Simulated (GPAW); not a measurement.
# The Ag L₃ edge of AgB₂ beside the emission into the same level

AgB₂ (space group P6/mmm, No. 191); a = 3.000 Å and c = 3.240 Å. Nearest to the absorbing atom are 12 B at 2.37 Å. GPAW gave the spectrum, with PBE and dipole transitions into the empty bands. The core level stays filled, so the final states are those of the ground state. Each line is drawn as a Gaussian of 2.4 eV full width that widens to 3.5 eV at 25 eV.

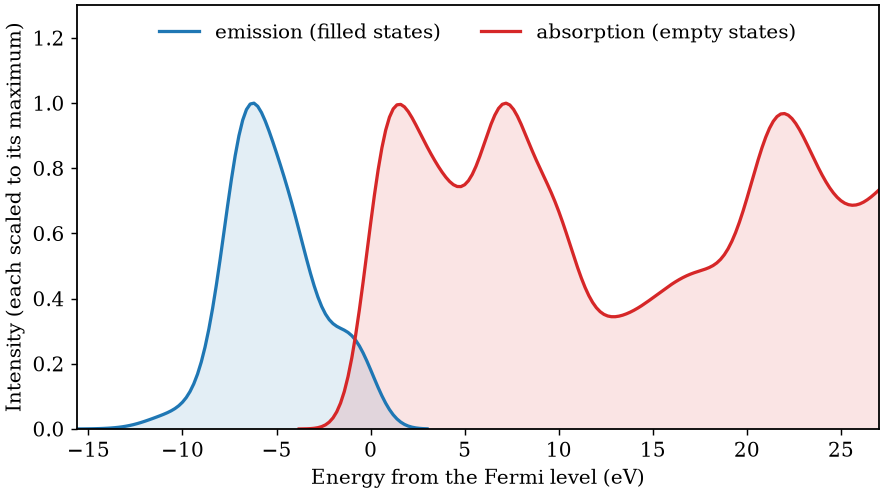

The emission is strongest 6.3 eV below the Fermi level, the absorption 7.2 eV above it. There is no gap on the mesh used, so the filled and empty parts meet. Both parts show the d and s character at the Ag atom: emission that of the filled bands, absorption that of the empty ones. Such bands belong to the neighbours as well. Only the L₃ part is shown: the L₂ edge isn't added. The missing core hole would change the absorption, in the first few eV most of all.

Values given without a source come from calculations.

Run times and hardware (GPAW, PBE, AgB2, 3 atoms, cutoff 430 eV), all on 4 MPI ranks of Intel Xeon Platinum 8375C at 2.90GHz (Ice Lake), shared host:

| run | k-mesh | spectrum's k-mesh | empty bands | wall time |
| --- | --- | --- | --- | --- |
| SCF | 9×9×8 | – | – | 8 s |
| core-level spectrum | 13×13×10 | 10×10×8 | 18 | 14 s |
